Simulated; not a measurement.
# AlBGeH (quartet): from Hartree-Fock to the top rungs at distance Al1–H4 = 1.713 Å, cc-pVDZ, part 2 of 2

Gaussian basis; cc-pVDZ, core rule «outside noble gas», up to 20 orbitals frozen. The steps go on from the part before.

### 7 CCSDT(Q) on ROHF

in.yaml

```yaml
crystal:
  periodic: [false, false, false]
  atoms:
    - {symbol: Al, position_ang: [0.000000, 0.226151, 1.704776]}
    - {symbol: Ge, position_ang: [0.000000, 0.141497, -0.743560]}
    - {symbol: B, position_ang: [0.000000, -1.565847, 0.425473]}
    - {symbol: H, position_ang: [0.000000, 0.543834, 3.388060]}
basis:
  gaussian: {orbitals: cc-pVDZ}
magnetization: {spin_polarized: false, initial_magnetization: 3}
correlation: {method: ccsdt_q, electrons: outside_noble_gas}
```

Launch:

```bash
> dft run in.yaml --threads 1 --pin off --events-out ev --progress --plain --max-ram 2393MiB
```

Standard output:

```text
Functional definition: HF
  name "HF"
  cite "Fock, Z. Phys. 61, 126 (1930) doi:10.1007/BF01340294"
  parent pbe
  exchange = exact_x
  correlation = 0
1248 factors; integrals over basis functions are off by at most 1.5e-7 eV
mean field evaluation 1: about -63737.9664 eV, gradient 9.1e0 eV
mean field evaluation 2: about -63738.0091 eV, gradient 9.2e0 eV
mean field evaluation 4: about -63739.0009 eV, gradient 2.9e0 eV
mean field evaluation 8: about -63739.1682 eV, gradient 7.1e-1 eV
mean field evaluation 16: about -63739.2038 eV, gradient 6.9e-5 eV
mean field evaluation 32: about -63737.4859 eV, gradient 7.0e0 eV
mean field evaluation 64: about -63739.2038 eV, gradient 1.5e-6 eV
mean field evaluation 96: about -63739.0404 eV, gradient 1.4e0 eV
mean field evaluation 128: about -63738.1035 eV, gradient 7.6e-1 eV
mean field evaluation 160: about -63736.3397 eV, gradient 7.1e0 eV
mean field evaluation 192: about -63738.1132 eV, gradient 3.8e-1 eV
mean field evaluation 224: about -63737.6067 eV, gradient 2.7e-2 eV
mean field evaluation 256: about -63736.6735 eV, gradient 3.1e0 eV
mean field evaluation 288: about -63736.5153 eV, gradient 8.8e0 eV
mean field evaluation 320: about -63737.3921 eV, gradient 1.6e0 eV
mean field evaluation 352: about -63737.6067 eV, gradient 2.5e-3 eV
mean field evaluation 384: about -63736.2854 eV, gradient 4.7e-1 eV
mean field evaluation 416: about -63734.3764 eV, gradient 1.2e0 eV
mean field evaluation 448: about -63739.1937 eV, gradient 3.7e-1 eV
mean field evaluation 480: about -63737.3292 eV, gradient 4.0e0 eV
mean field evaluation 512: about -63736.8659 eV, gradient 4.6e0 eV
mean field evaluation 544: about -63735.5807 eV, gradient 8.6e0 eV
mean field evaluation 576: about -63735.0791 eV, gradient 6.2e0 eV
mean field evaluation 608: about -63735.1501 eV, gradient 3.4e-2 eV
mean field evaluation 640: about -63739.2038 eV, gradient 1.5e-2 eV
mean field evaluation 672: about -63737.8843 eV, gradient 3.4e0 eV
mean field evaluation 704: about -63736.2848 eV, gradient 9.1e0 eV
mean field evaluation 736: about -63733.9259 eV, gradient 1.1e1 eV
mean field evaluation 768: about -63734.9939 eV, gradient 3.4e0 eV
mean field evaluation 800: about -63735.1593 eV, gradient 2.0e-2 eV
mean field evaluation 832: about -63735.0047 eV, gradient 1.3e-3 eV
mean field evaluation 864: about -63735.0027 eV, gradient 5.1e0 eV
mean field -63739.20381962 eV, -2342.3725363871 hartree, gradient 1.5e-6 eV, S^2 3.750000; 14 other end points of the search recorded, 0 dependent functions left out
mean field evaluation 896: about -63739.1061 eV, gradient 1.8e0 eV
determinant -63739.20381962 eV, -2342.3725363871 hartree, with singles and doubles -63745.22150015 eV, -2342.5936820675 hartree
determinant -63738.12032861 eV, -2342.3327188267 hartree, with singles and doubles -63744.20619813 eV, -2342.5563704064 hartree
determinant -63737.60674754 eV, -2342.3138450705 hartree, with singles and doubles -63743.72076579 eV, -2342.5385310971 hartree
determinant -63736.80727422 eV, -2342.2844649680 hartree, with singles and doubles -63743.21939627 eV, -2342.5201061071 hartree
determinant -63736.27919580 eV, -2342.2650584439 hartree, with singles and doubles -63742.82393621 eV, -2342.5055732177 hartree
20 core orbitals not correlated: weight in the atoms' cores, before any rotation towards them, 1.000 or more for the frozen orbitals, at most 0.000 for the correlated occupied ones
reference -63739.20381962 eV, -2342.3725363871 hartree; 7, 4 occupied and 37, 40 virtual orbitals, 1248 factors
second order -4.97805963 eV of doubles, -0.07321651 eV of singles
cycle   1  -5.64209860 eV  change   -5.9e-1 eV  update   1.1e-1
cycle   2  -6.10572806 eV  change   -4.6e-1 eV  update   5.7e-2
cycle   3  -6.39326272 eV  change   -2.9e-1 eV  update   3.6e-2
cycle   4  -6.36919801 eV  change    2.4e-2 eV  update   1.6e-2
cycle   5  -6.39038378 eV  change   -2.1e-2 eV  update   1.1e-2
cycle   6  -6.39901401 eV  change   -8.6e-3 eV  update   4.8e-3
cycle   7  -6.39581822 eV  change    3.2e-3 eV  update   2.1e-3
cycle   8  -6.39703963 eV  change   -1.2e-3 eV  update   1.2e-3
cycle   9  -6.39797689 eV  change   -9.4e-4 eV  update   6.2e-4
cycle  10  -6.39708139 eV  change    9.0e-4 eV  update   3.9e-4
cycle  11  -6.39742681 eV  change   -3.5e-4 eV  update   2.5e-4
cycle  12  -6.39745623 eV  change   -2.9e-5 eV  update   1.3e-4
cycle  13  -6.39761010 eV  change   -1.5e-4 eV  update   6.6e-5
cycle  14  -6.39762500 eV  change   -1.5e-5 eV  update   3.4e-5
cycle  15  -6.39761348 eV  change    1.2e-5 eV  update   1.9e-5
cycle  16  -6.39759904 eV  change    1.4e-5 eV  update   1.1e-5
cycle  17  -6.39759683 eV  change    2.2e-6 eV  update   6.4e-6
cycle  18  -6.39759502 eV  change    1.8e-6 eV  update   3.6e-6
cycle  19  -6.39759609 eV  change   -1.1e-6 eV  update   2.0e-6
cycle  20  -6.39759669 eV  change   -6.0e-7 eV  update   1.2e-6
perturbative correction -0.02797805 eV, -0.0010281745 hartree
Total energy: -63745.62939437 eV, -2342.6086719035 hartree
```

Wall time 39 s (1 thread of Intel Xeon 6975P-C, shared host); peak memory 0.6 GiB.

From the report: correlation -6.4256 eV; T1 0.042; largest double amplitude 0.08.

### 8 CCSDT(Q) on UHF

in.yaml: that of step 7 with these lines changed.

```diff
@@ -9,3 +9,3 @@
   gaussian: {orbitals: cc-pVDZ}
-magnetization: {spin_polarized: false, initial_magnetization: 3}
+magnetization: {spin_polarized: true, initial_magnetization: 3}
 correlation: {method: ccsdt_q, electrons: outside_noble_gas}
```

Launched as before.

Standard output:

```text
Functional definition: HF
  name "HF"
  cite "Fock, Z. Phys. 61, 126 (1930) doi:10.1007/BF01340294"
  parent pbe
  exchange = exact_x
  correlation = 0
1248 factors; integrals over basis functions are off by at most 1.5e-7 eV
mean field evaluation 1: about -63738.0061 eV, gradient 7.8e0 eV
mean field evaluation 2: about -63738.0534 eV, gradient 7.8e0 eV
mean field evaluation 4: about -63739.1747 eV, gradient 2.0e0 eV
mean field evaluation 8: about -63739.3481 eV, gradient 3.0e-1 eV
mean field evaluation 16: about -63738.0058 eV, gradient 7.8e0 eV
mean field evaluation 32: about -63739.3570 eV, gradient 9.0e-2 eV
mean field evaluation 64: about -63734.7559 eV, gradient 8.3e0 eV
mean field evaluation 96: about -63737.6253 eV, gradient 1.4e0 eV
mean field evaluation 128: about -63737.3970 eV, gradient 2.9e-1 eV
mean field evaluation 160: about -63737.3836 eV, gradient 2.1e0 eV
mean field evaluation 192: about -63735.1708 eV, gradient 1.1e1 eV
mean field -63739.35741395 eV, -2342.3781808744 hartree, gradient 6.5e-6 eV, S^2 3.792340; 10 other end points of the search recorded, 0 dependent functions left out
determinant -63739.35741395 eV, -2342.3781808744 hartree, with singles and doubles -63745.22905937 eV, -2342.5939598638 hartree
determinant -63738.36555589 eV, -2342.3417307630 hartree, with singles and doubles -63744.20646235 eV, -2342.5563801165 hartree
determinant -63737.99338853 eV, -2342.3280538649 hartree, with singles and doubles -63743.72235061 eV, -2342.5385893382 hartree
determinant -63737.40632097 eV, -2342.3064795298 hartree, with singles and doubles -63743.11675082 eV, -2342.5163339562 hartree
20 core orbitals not correlated: weight in the atoms' cores, before any rotation towards them, 1.000 or more for the frozen orbitals, at most 0.000 for the correlated occupied ones
reference -63739.35741395 eV, -2342.3781808744 hartree; 7, 4 occupied and 37, 40 virtual orbitals, 1248 factors
second order -4.86683178 eV of doubles, -0.00000000 eV of singles
cycle   1  -5.49694292 eV  change   -6.3e-1 eV  update   1.1e-1
cycle   2  -5.97325951 eV  change   -4.8e-1 eV  update   5.5e-2
cycle   3  -6.23881369 eV  change   -2.7e-1 eV  update   3.4e-2
cycle   4  -6.22017719 eV  change    1.9e-2 eV  update   1.5e-2
cycle   5  -6.23987341 eV  change   -2.0e-2 eV  update   9.2e-3
cycle   6  -6.24796509 eV  change   -8.1e-3 eV  update   4.5e-3
cycle   7  -6.24546957 eV  change    2.5e-3 eV  update   2.1e-3
cycle   8  -6.24737152 eV  change   -1.9e-3 eV  update   1.1e-3
cycle   9  -6.24806393 eV  change   -6.9e-4 eV  update   5.8e-4
cycle  10  -6.24720018 eV  change    8.6e-4 eV  update   3.5e-4
cycle  11  -6.24755615 eV  change   -3.6e-4 eV  update   2.2e-4
cycle  12  -6.24758018 eV  change   -2.4e-5 eV  update   1.2e-4
cycle  13  -6.24770456 eV  change   -1.2e-4 eV  update   5.8e-5
cycle  14  -6.24770494 eV  change   -3.8e-7 eV  update   3.1e-5
cycle  15  -6.24768021 eV  change    2.5e-5 eV  update   1.7e-5
cycle  16  -6.24766955 eV  change    1.1e-5 eV  update   1.0e-5
cycle  17  -6.24766636 eV  change    3.2e-6 eV  update   6.2e-6
cycle  18  -6.24766670 eV  change   -3.4e-7 eV  update   3.7e-6
cycle  19  -6.24766879 eV  change   -2.1e-6 eV  update   2.2e-6
cycle  20  -6.24766958 eV  change   -7.9e-7 eV  update   1.3e-6
perturbative correction -0.02865114 eV, -0.0010529098 hartree
Total energy: -63745.63373467 eV, -2342.6088314067 hartree
```

Run time: 30 s. Hardware: 1 thread of Intel Xeon 6975P-C, shared host; peak memory 0.5 GiB.

From the report: ⟨S²⟩ of the determinant 3.792 (pure quartet: 3.75); correlation -6.2763 eV; T1 0.034; largest double amplitude 0.08.

### 9 CASSCF and MRCISD+Q, 5 electrons in 5 orbitals

in.yaml: that of step 8 with these lines changed.

```diff
@@ -9,3 +9,3 @@
   gaussian: {orbitals: cc-pVDZ}
-magnetization: {spin_polarized: true, initial_magnetization: 3}
-correlation: {method: ccsdt_q, electrons: outside_noble_gas}
+magnetization: {spin_polarized: false, initial_magnetization: 3}
+correlation: {method: fic_mrcisd_q, electrons: outside_noble_gas, active_space: {window: {electrons: 5, orbitals: 5}}}
```

The command is unchanged.

Standard output:

```text
Functional definition: HF
  name "HF"
  cite "Fock, Z. Phys. 61, 126 (1930) doi:10.1007/BF01340294"
  parent pbe
  exchange = exact_x
  correlation = 0
686 factors; integrals over basis functions are off by at most 7.3e-4 eV
mean field evaluation 1: about -63737.9773 eV, gradient 9.1e0 eV
mean field evaluation 2: about -63738.0119 eV, gradient 9.2e0 eV
mean field evaluation 4: about -63739.0003 eV, gradient 2.9e0 eV
mean field evaluation 8: about -63739.1681 eV, gradient 7.1e-1 eV
mean field evaluation 16: about -63739.2037 eV, gradient 9.8e-5 eV
mean field evaluation 32: about -63737.6067 eV, gradient 1.7e-4 eV
mean field evaluation 64: about -63738.1202 eV, gradient 2.8e-6 eV
mean field evaluation 96: about -63738.9469 eV, gradient 1.5e0 eV
mean field evaluation 128: about -63739.1937 eV, gradient 4.1e-1 eV
mean field -63739.20374525 eV, -2342.3725336538 hartree, gradient 2.4e-6 eV, S^2 3.750000; 12 other end points of the search recorded, 0 dependent functions left out
reference -63739.20374525 eV, -2342.3725336538 hartree; 27, 24 occupied and 37, 40 virtual orbitals, 686 factors
state -63739.64689716 eV, -2342.3888191863 hartree
contracted CI cycle   1: correlation 0.00000000 eV, 0.0000000000 hartree, residual 1.46e1 eV
contracted CI cycle   2: correlation -4.77719432 eV, -0.1755586530 hartree, residual 2.89e0 eV
contracted CI cycle   3: correlation -5.00894222 eV, -0.1840752313 hartree, residual 9.78e-1 eV
contracted CI cycle   4: correlation -5.03640162 eV, -0.1850843457 hartree, residual 3.62e-1 eV
contracted CI cycle   5: correlation -5.04055149 eV, -0.1852368507 hartree, residual 1.42e-1 eV
contracted CI cycle   6: correlation -5.04118513 eV, -0.1852601363 hartree, residual 5.43e-2 eV
contracted CI cycle   7: correlation -5.04127134 eV, -0.1852633045 hartree, residual 2.08e-2 eV
contracted CI cycle   8: correlation -5.04128243 eV, -0.1852637120 hartree, residual 8.51e-3 eV
contracted CI cycle   9: correlation -5.04128423 eV, -0.1852637785 hartree, residual 3.50e-3 eV
contracted CI cycle  10: correlation -5.04128455 eV, -0.1852637902 hartree, residual 1.37e-3 eV
state -63739.64689716 eV, -2342.3888191863 hartree; corrected -63745.43777633 eV, -2342.6016300704 hartree
state -63739.52160102 eV, -2342.3842146382 hartree
contracted CI cycle   1: correlation 0.00000000 eV, 0.0000000000 hartree, residual 1.49e1 eV
contracted CI cycle   2: correlation -4.87379539 eV, -0.1791086769 hartree, residual 2.88e0 eV
contracted CI cycle   3: correlation -5.10072966 eV, -0.1874483575 hartree, residual 8.96e-1 eV
contracted CI cycle   4: correlation -5.12298929 eV, -0.1882663840 hartree, residual 3.16e-1 eV
contracted CI cycle   5: correlation -5.12593167 eV, -0.1883745143 hartree, residual 1.14e-1 eV
contracted CI cycle   6: correlation -5.12633302 eV, -0.1883892637 hartree, residual 4.03e-2 eV
contracted CI cycle   7: correlation -5.12638678 eV, -0.1883912394 hartree, residual 1.51e-2 eV
contracted CI cycle   8: correlation -5.12639356 eV, -0.1883914885 hartree, residual 5.42e-3 eV
contracted CI cycle   9: correlation -5.12639445 eV, -0.1883915213 hartree, residual 2.15e-3 eV
contracted CI cycle  10: correlation -5.12639460 eV, -0.1883915266 hartree, residual 8.07e-4 eV
contracted CI cycle  11: correlation -5.12639462 eV, -0.1883915273 hartree, residual 2.77e-4 eV
state -63739.52160102 eV, -2342.3842146382 hartree; corrected -63745.39396878 eV, -2342.6000201726 hartree
state -63739.64689716 eV, -2342.3888191863 hartree; corrected -63745.43777633 eV, -2342.6016300704 hartree
state -63739.62984096 eV, -2342.3881923825 hartree
contracted CI cycle   1: correlation 0.00000000 eV, 0.0000000000 hartree, residual 1.48e1 eV
contracted CI cycle   2: correlation -4.82649032 eV, -0.1773702478 hartree, residual 2.78e0 eV
contracted CI cycle   3: correlation -5.03526715 eV, -0.1850426549 hartree, residual 8.34e-1 eV
contracted CI cycle   4: correlation -5.05421100 eV, -0.1857388286 hartree, residual 2.86e-1 eV
contracted CI cycle   5: correlation -5.05674482 eV, -0.1858319446 hartree, residual 1.09e-1 eV
contracted CI cycle   6: correlation -5.05713551 eV, -0.1858463022 hartree, residual 4.02e-2 eV
contracted CI cycle   7: correlation -5.05719012 eV, -0.1858483092 hartree, residual 1.60e-2 eV
contracted CI cycle   8: correlation -5.05719797 eV, -0.1858485975 hartree, residual 6.06e-3 eV
contracted CI cycle   9: correlation -5.05719911 eV, -0.1858486393 hartree, residual 2.28e-3 eV
contracted CI cycle  10: correlation -5.05719928 eV, -0.1858486457 hartree, residual 8.74e-4 eV
contracted CI cycle  11: correlation -5.05719931 eV, -0.1858486466 hartree, residual 3.18e-4 eV
state -63739.62984096 eV, -2342.3881923825 hartree; corrected -63745.41384700 eV, -2342.6007506838 hartree
state -63739.64689716 eV, -2342.3888191863 hartree; corrected -63745.43777633 eV, -2342.6016300704 hartree
2 active orbitals were swapped for others, from the solution at -63739.52159434 eV, -2342.3842143926 hartree to that at -63739.64689210 eV, -2342.3888190004 hartree; typed "places" are swapped only where nearly empty or full, and so, without "given_window_search", are "orbital_numbers", "shells" and a window whose orbitals a file names under [Active]
Total energy: -63745.43777633 eV, -2342.6016300704 hartree
```

Run time: 12 s. Hardware: 1 thread of Intel Xeon 6975P-C, shared host.

From the report: 17 determinants; active occupations 1.97, 1.00, 1.00, 1.00, 0.03.

### 10 CASSCF and NEVPT2, 5 electrons in 5 orbitals

in.yaml: that of step 9 with these lines changed.

```diff
@@ -10,2 +10,2 @@
 magnetization: {spin_polarized: false, initial_magnetization: 3}
-correlation: {method: fic_mrcisd_q, electrons: outside_noble_gas, active_space: {window: {electrons: 5, orbitals: 5}}}
+correlation: {method: sc_nevpt2, electrons: outside_noble_gas, active_space: {window: {electrons: 5, orbitals: 5}}}
```

The command is unchanged.

Standard output:

```text
Functional definition: HF
  name "HF"
  cite "Fock, Z. Phys. 61, 126 (1930) doi:10.1007/BF01340294"
  parent pbe
  exchange = exact_x
  correlation = 0
686 factors; integrals over basis functions are off by at most 7.3e-4 eV
mean field evaluation 1: about -63737.9773 eV, gradient 9.1e0 eV
mean field evaluation 2: about -63738.0119 eV, gradient 9.2e0 eV
mean field evaluation 4: about -63739.0003 eV, gradient 2.9e0 eV
mean field evaluation 8: about -63739.1681 eV, gradient 7.1e-1 eV
mean field evaluation 16: about -63739.2037 eV, gradient 9.8e-5 eV
mean field evaluation 32: about -63737.6067 eV, gradient 1.7e-4 eV
mean field evaluation 64: about -63738.1202 eV, gradient 2.8e-6 eV
mean field evaluation 96: about -63738.9469 eV, gradient 1.5e0 eV
mean field evaluation 128: about -63739.1937 eV, gradient 4.1e-1 eV
mean field -63739.20374525 eV, -2342.3725336538 hartree, gradient 2.4e-6 eV, S^2 3.750000; 12 other end points of the search recorded, 0 dependent functions left out
reference -63739.20374525 eV, -2342.3725336538 hartree; 27, 24 occupied and 37, 40 virtual orbitals, 686 factors
state -63739.64689716 eV, -2342.3888191863 hartree
state -63739.64689716 eV, -2342.3888191863 hartree; corrected -63744.17569404 eV, -2342.5552494019 hartree
state -63739.52160102 eV, -2342.3842146382 hartree
state -63739.52160102 eV, -2342.3842146382 hartree; corrected -63744.21168324 eV, -2342.5565719804 hartree
state -63739.52160102 eV, -2342.3842146382 hartree; corrected -63744.21168324 eV, -2342.5565719804 hartree
state -63739.62984096 eV, -2342.3881923825 hartree
state -63739.62984096 eV, -2342.3881923825 hartree; corrected -63744.21392625 eV, -2342.5566544098 hartree
state -63739.62984096 eV, -2342.3881923825 hartree; corrected -63744.21392625 eV, -2342.5566544098 hartree
the orbitals are reached from a further start. From the first start the search ends at -63739.64689210 eV, -2342.3888190004 hartree
WARN: the results are in doubt because another end's mean lies 0.017 eV lower, and its corrected mean 0.038 eV higher
Total energy: -63744.21392625 eV, -2342.5566544098 hartree
In doubt: another end's mean lies 0.017 eV lower, and its corrected mean 0.038 eV higher
```

Wall time 13 s (1 thread of Intel Xeon 6975P-C, shared host).

From the report: 12 determinants; active occupations 1.95, 1.01, 1.00, 0.99, 0.05. Mind the lines of doubt at the end of the log.

### 11 The ladder

The yardstick is UCCSDT(Q), where the cluster series has nearly closed. Rows without a time come out of other runs: HF, MP2 and CCSD of CCSD(T), CCSDT of CCSDT(Q), CASSCF and MRCISD of the multireference runs. The times of RCCSD(T), UCCSD(T) include forces.

| method | energy from the lowest RHF (kJ/mol) | from UCCSDT(Q) (kJ/mol) | time |
| --- | --- | --- | --- |
| RHF | 0.0 | +620.4 |  |
| UHF | -14.8 | +605.6 |  |
| RMP2 | -487.4 | +133.0 |  |
| UMP2 | -484.4 | +136.0 |  |
| CISD | -527.9 | +92.5 | 12 s |
| RCCSD | -580.8 | +39.6 |  |
| UCCSD | -581.5 | +38.9 |  |
| RCCSD(T) | -612.0 | +8.4 | 18 s |
| UCCSD(T) | -612.2 | +8.2 | 11 s |
| BCCD(T) | -612.4 | +8.0 | 14 s |
| RCCSDT | -617.3 | +3.1 |  |
| UCCSDT | -617.6 | +2.8 |  |
| RCCSDT(Q) | -620.0 | +0.4 | 39 s |
| UCCSDT(Q) | -620.4 | 0 | 30 s |
| CASSCF pair | -42.8 | +577.6 |  |
| MRCISD pair | -529.2 | +91.2 |  |
| MRCISD+Q pair | -601.5 | +18.9 | 12 s |

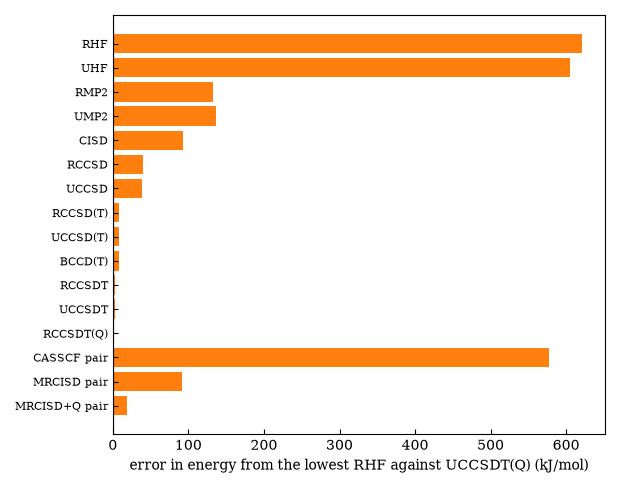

How far each level lands from UCCSDT(Q).

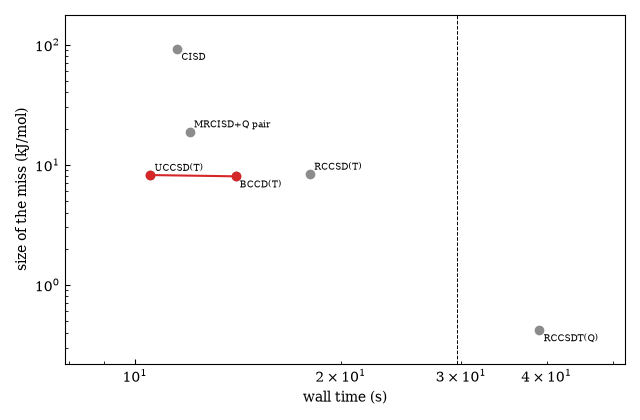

Miss against cost. Red marks the levels that no quicker level drawn beats (of those quicker than the yardstick), and the dashed line is the time of UCCSDT(Q). Times are from a shared host.

Not comparable, so not listed: CASSCF and NEVPT2, 5 electrons in 5 orbitals (they don't share determinant, frozen orbitals or solution with the rows shown, or repeat one).

### 12 Summary of results

This closing draws on all 2 parts.

| quantity | value |
| --- | --- |
| UCCSDT(Q) below the RHF energy | -6.4300 eV |
| RMP2 from UCCSDT(Q) | +133.0 kJ/mol |
| UMP2 from UCCSDT(Q) | +136.0 kJ/mol |
| RCCSD from UCCSDT(Q) | +39.6 kJ/mol |
| RCCSD(T) from UCCSDT(Q) | +8.4 kJ/mol |
| UCCSD(T) from UCCSDT(Q) | +8.2 kJ/mol |
| RCCSDT(Q) from UCCSDT(Q) | +0.4 kJ/mol |
| MRCISD+Q pair from UCCSDT(Q) | +18.9 kJ/mol |
| levels within 1 kcal/mol (43 meV) | RCCSDT, UCCSDT, RCCSDT(Q) |
| T1 diagnostic | 0.039 |

What this shows: RCCSD(T) misses by +8.4 kJ/mol, 1.4 % of the correlation energy. These misses are within one basis, not against nature; the frozen cores of restricted and unrestricted runs differ, which can shift their rows.

BCCD(T) reaches 8.0 kJ/mol from the reference in 14 s, where UCCSDT(Q) took 30 s; the quickest level in the cost chart, UCCSD(T), takes 11 s and misses by 8.2 kJ/mol.
